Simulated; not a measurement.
# Charge state +2 of Mg_i (7-fold void) in Li6MgBr8 (Fm-3m), part 2 of 2

How does the lattice of Li6MgBr8 (Fm-3m) respond to Mg_i (7-fold void) at charge +2, and which states lie at the filling edge? The model is a cell of 60 host atoms with 1 Mg put in.

Plane-wave PAW DFT, PBEsol; relaxation and single points of a defect supercell at fixed charge in a uniform background.

So far: Starting point; Relaxation, PBEsol.

## Step 3: Single point

Level of this step: plane-wave PAW DFT, PBEsol; single point of a charged defect supercell on the structure relaxed with PBEsol.

The relaxed structure is kept and the sampling changed to a 2×2×2 shifted mesh. This run also reports how far each state near the gap is spread.

The sampling is now a 2×2×2 shifted mesh.

qp2.point/input.yaml

```yaml
crystal:
  checkpoint: "../qp2.relax.run"
  host: checkpoint
total_charge: 2
basis:
  ecutwfc: 420
  xc_grid: 2
hamiltonian:
  xc: pbesol
kpoints:
  mp_grid: { grid: [2, 2, 2], shift: [0.5, 0.5, 0.5] }
scf:
  occupations: { method: fermi_dirac, width: 0.01 }
  max_iter: 100
output:
  forces: true
  eigenvalues: true
  charged_corrections:
    epsilon: 3.52
    static_epsilon: 11.03
    defect_position: [0.377889, 0.622111, 0.622111]
  eigenstates: { localisation: true }
  populations: true
  band_densities: [{ bands: [v1, v1] }, { bands: [c1, c1] }]
  write_density: true
  write_potential: true
  volumetric_format: npy
  elf: true
checkpoint:
  read: "../qp2.relax.run"
  write: "../qp2.point.run"
  compress: false
  write_wavefunctions: false
  write_every: 100000
```

Launch:

```console
dft run input.yaml --threads 4 --pin off --max-ram 7536MiB --backend cpu --events-out ev --progress --plain --runs-dir out
```

Numbers of over 12 decimals in the logs are rounded to 6 here.

Log:

```text
[...]
crystal.checkpoint: the structure is that of <dir>, a `relax` run, at its step 20: its result, under pbesol at a charge of 2 e; 61 atoms read, 0 with a starting moment; crystal.structure_sha256 for this input is
[...]
Crystal: 61 atoms, lattice volume = 1276.281 Å³
Basis set: ecut = 420 eV, 24885 PW (Γ), exchange–correlation on 150×150×150 points (8 copies of the dense FFT grid, shifted against one another)
Bands: 233, of which v1, the nominal top of the filled ones, is band 172 counted from 1 (171 counted from 0)
Symmetry: 1 space group operations
[...]
k-points: 4 of 8 (time reversal used)
[...]
SCF iter   5: F=-102102.815537 eV  HF=-102102.815537 eV  |F-HF|=7.45e-8  |Δ(HF+E_count)|=   3.00e-7  Δρ=2.48e-6  dr2=6.91e-8  ethr=2.91e-11  ⟨swp⟩=27.2  Hψ=9063  notcnv=0
SCF 1 converged in 5 iterations: F = -102102.815537 eV  dr2 = 6.91e-8
[...]
SCF converged after 5 iterations
Free energy (F): -102102.815537 eV
[...]
Internal energy: -102102.815537 eV  (E = F + TS)
E sigma→0 (E₀):  -102102.815537 eV
Fermi energy:    4.716464 eV
[...]
--- Forces (eV/Å), atoms counted from 1 ---
  atom   1  Li     0.00053112     0.00076766     0.00012662
  atom   2  Li    -0.00094784     0.00004789     0.00266481
  [... 9 atoms left out ...]
  atom  12  Li    -0.00139260    -0.00044439     0.00075960
  [... 5 atoms left out ...]
  atom  18  Li    -0.00124204     0.00164313     0.00013089
  [... 11 atoms left out ...]
  atom  30  Br     0.00004064     0.00095244    -0.00010114
  [... 8 atoms left out ...]
  atom  39  Br    -0.00057100     0.00211252    -0.00066203
  [... 4 atoms left out ...]
  atom  44  Br     0.00019490     0.00048337     0.00059170
  [... 1 atom left out ...]
  atom  46  Br     0.00031679    -0.00075064    -0.00074241
  [... 5 atoms left out ...]
  atom  52  Br     0.00080857     0.00053233    -0.00845760
  [... 7 atoms left out ...]
  atom  60  Br     0.00060380    -0.00380656     0.00059556
  atom  61  Mg     0.00075696    -0.00102496    -0.00092827
  max |Σ_I F_I| component: 2.79e-5 eV/Å
--- Charged-cell corrections in eV (Makov–Payne, q = +2.000 e, ε = 3.520 of the electrons, 11.030 with the ions) ---
[...]
E_corr1          = +2.140073  (monopole, q²α_M/2εL)
  F Makov-Payne    = n/a  (the rows are of the electrons' constant alone; dft place-levels tells what screens the charge)
[...]
--- Band table (eV) ---
[...]
[... further k-points left out ...]
--- Löwdin populations: 61 sites ---
  site symbol       q [e]
     0     Li      2.3872
     1     Li      2.3955
  [... 9 atoms left out ...]
    11     Li      2.3954
  [... 5 atoms left out ...]
    17     Li      2.3955
  [... 11 atoms left out ...]
    29     Br      7.5393
  [... 8 atoms left out ...]
    38     Br      7.5585
  [... 4 atoms left out ...]
    43     Br      7.5585
  [... 1 atom left out ...]
    45     Br      7.5585
  [... 5 atoms left out ...]
    51     Br      7.5586
  [... 7 atoms left out ...]
    59     Br      7.5585
    60     Mg      8.5456
  spilling = 0.007081 (of n_electrons = 344.000000)
--- Band densities, each state counted as filled ---
  window                                       electrons  max residual (eV)  cut levels
  bands: [v1, v1]                               2.000000             1.2e-9           4
  bands: [c1, c1]                               2.000000             5.0e-4           0
```

Wall time 99 s (4 threads of Arm Neoverse V1, shared host); peak memory 4.9 GiB; 6.4 min of CPU time.

In the SCF lines HF is the Harris–Foulkes energy and dr2 the Hartree energy of the density residual, in eV; the loop may stop once dr2 is under the threshold and the program's other checks hold. Hψ counts applications of the Hamiltonian.

Under PBEsol at a 2×2×2 shifted mesh the largest force component on this structure is 0.01 eV/Å.

From eigenstates.tsv, first k-point; energies on the run's zero. The participation number counts the atoms that a state is spread over, of 61; bands count from 0.

| spin | band | energy (eV) | occupation | participation | largest share on | share |
| --- | --- | --- | --- | --- | --- | --- |
| both | 166 | 2.314 | 2.00 | 28.3 | Br29 | 0.06 |
| both | 167 | 2.453 | 2.00 | 30.6 | Br35 | 0.05 |
| both | 168 | 2.467 | 2.00 | 27.4 | Br53 | 0.07 |
| both | 169 | 2.467 | 2.00 | 27.3 | Br37 | 0.06 |
| both | 170 | 2.531 | 2.00 | 27.8 | Br49 | 0.06 |
| both | 171 | 2.531 | 2.00 | 27.7 | Br45 | 0.06 |
| both | 172 | 6.895 | 0.00 | 9.5 | Mg61 | 0.27 |
| both | 173 | 8.005 | 0.00 | 27.0 | Mg61 | 0.12 |
| both | 174 | 8.236 | 0.00 | 11.0 | Mg26 | 0.22 |
| both | 175 | 8.237 | 0.00 | 11.0 | Mg28 | 0.24 |
| both | 176 | 8.275 | 0.00 | 58.2 | Mg61 | 0.02 |

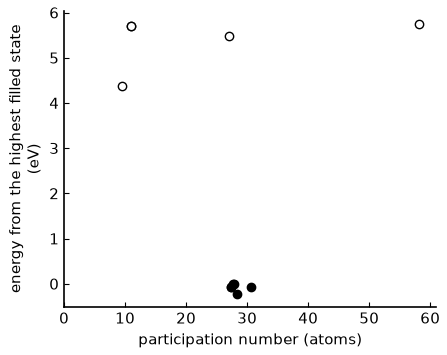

States next to the filling edge at the first k-point: energy against spread. Filled marks are occupied, open marks empty.

Under PBEsol at the first k-point of a 2×2×2 shifted mesh, the highest filled state is spread over 28 of 61 atoms, and the lowest empty one, 4.36 eV above it, is spread over 10 of 61 atoms.

Löwdin populations of the atoms near the centre, and their excess over far atoms of the same element, which can also hold differences between inequivalent host sites (the log counts sites from 0):

| atom | distance from the centre (Å) | electrons | excess |
| --- | --- | --- | --- |
| Mg61 | 2.26 | 8.546 | -0.020 |
| Br60 | 2.28 | 7.559 | 0.018 |
| Br52 | 2.29 | 7.559 | 0.018 |
| Br46 | 2.29 | 7.559 | 0.018 |
| Br30 | 2.40 | 7.539 | -0.001 |
| Li18 | 2.50 | 2.396 | 0.006 |
| Li2 | 2.50 | 2.396 | 0.006 |
| Li12 | 2.50 | 2.395 | 0.006 |

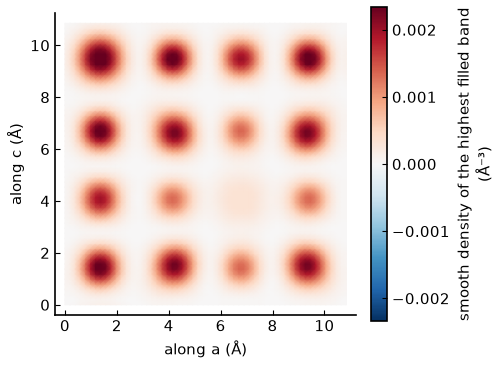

Smooth density of the highest filled band in the ac plane at fractional y = 0.622, through the centre.

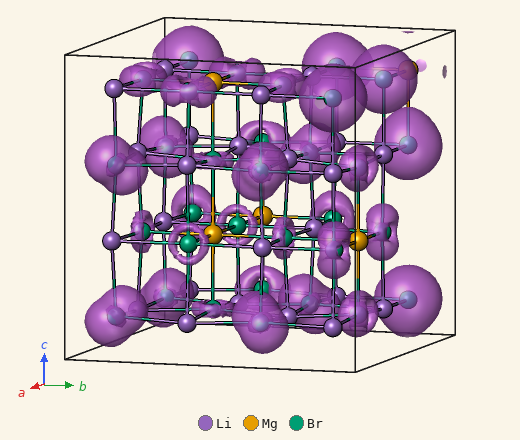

Surfaces of smooth density of the highest filled band = ±0.0056 Å⁻³, which hold about 50 % of the integral of its size. The two colours are the two signs.

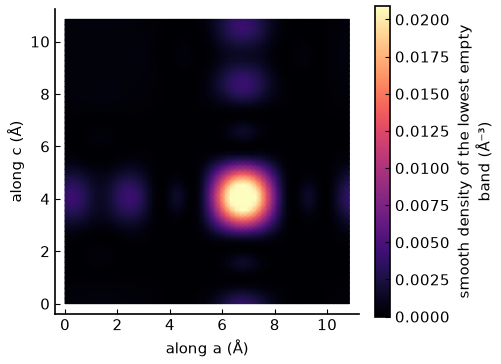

Smooth density of the lowest empty band in the ac plane at fractional y = 0.622, through the centre.

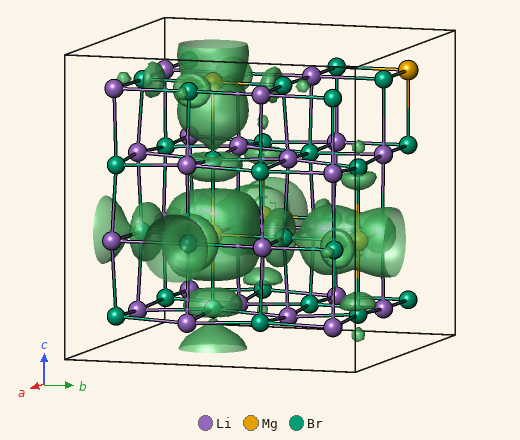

Surface of smooth density of the lowest empty band = 0.0051 Å⁻³, which holds about 70 % of the integral of its size.

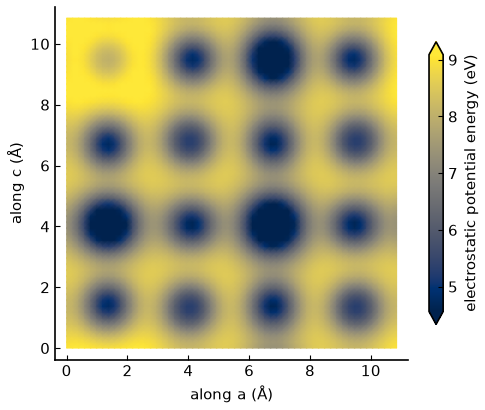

Electrostatic potential energy in the ac plane at fractional y = 0.622, through the centre. With pseudopotentials it is smooth inside the atoms' cores, unlike the true potential.

From the caveats of place-levels on the PBEsol run of this state at a 2×2×2 shifted mesh, each cut to its opening words:

- charge +2: it parts from the run at its places by a charge that spreads by about 2.5 Å along one vector (1.9 Å or more is wide), by its potential at epsilon 3.52, taken [...]
- charge +2: its alignment with the host at atomic sites is doubtful: the mean over the far sites moves by -0.1230 eV from their farther parts to their nearer, more than [...]

## Step 4: Results

| Item | Value |
| --- | --- |
| charge | +2 |
| total moment | none, the run has no spin polarisation |
| energy gained in the first finished relaxation of this state as set up | 3.69 eV, from the start as set up |
| largest displacement from the places given at the start | 2.26 Å |
| neighbours of Mg61 | Br 2.65, Br 2.65, Br 2.65, Br 2.65, Br 2.65, Br 2.65 Å |
| highest filled state at the first k-point | spread over 28 of 61 atoms |
| lowest empty state at the first k-point | 4.36 eV above it, spread over 10 of 61 atoms |

What this shows: At charge +2 the cell relaxes by 3.69 eV from its start (a figure that depends in part on that start) in its first finished relaxation; after the last one (PBEsol) atoms stand up to 2.26 Å from the places given at the start; at the first k-point the highest filled state is spread over 28 of 61 atoms and the lowest empty one lies 4.36 eV above it. place-levels (PBEsol) holds charge +2 at 0 μB, and puts (+2/+1) at 3.81 eV above the valence top, with a gap of 4.68 eV. The energy fell by 3.686 eV from the randomly displaced start; against the sites as typed, Mg61 ends farthest off, by 2.26 Å, once the mean shift is taken out. Mg61 ends 2.26 Å from where it was put, so the defect's name tells the start alone. Against a neutral run at the same places, place-levels reads the difference in charge as wide (2.50 Å where it is widest against the cell, wide from 1.88 Å); the carrier so read can be that of either run. Limits: PBEsol makes the gap too small and tends to spread out bound carriers.

[Logs are printed without paths, hosts, clocks, repeated set-up lines and the standing remarks that a program may print on its own settings, such as how far it seeks lower states.]

[Hosts, paths, dates, database ids (printed as entryN), source tags and the programs' standing remarks are cut or masked in the printed files.]

[A defect's name tells the site on which it was built; relaxed atoms can leave that site.]

[For some hosts the program warned that the k-mesh of the response run may be too coarse for force constants and the static dielectric constant; such warnings are not shown here.]
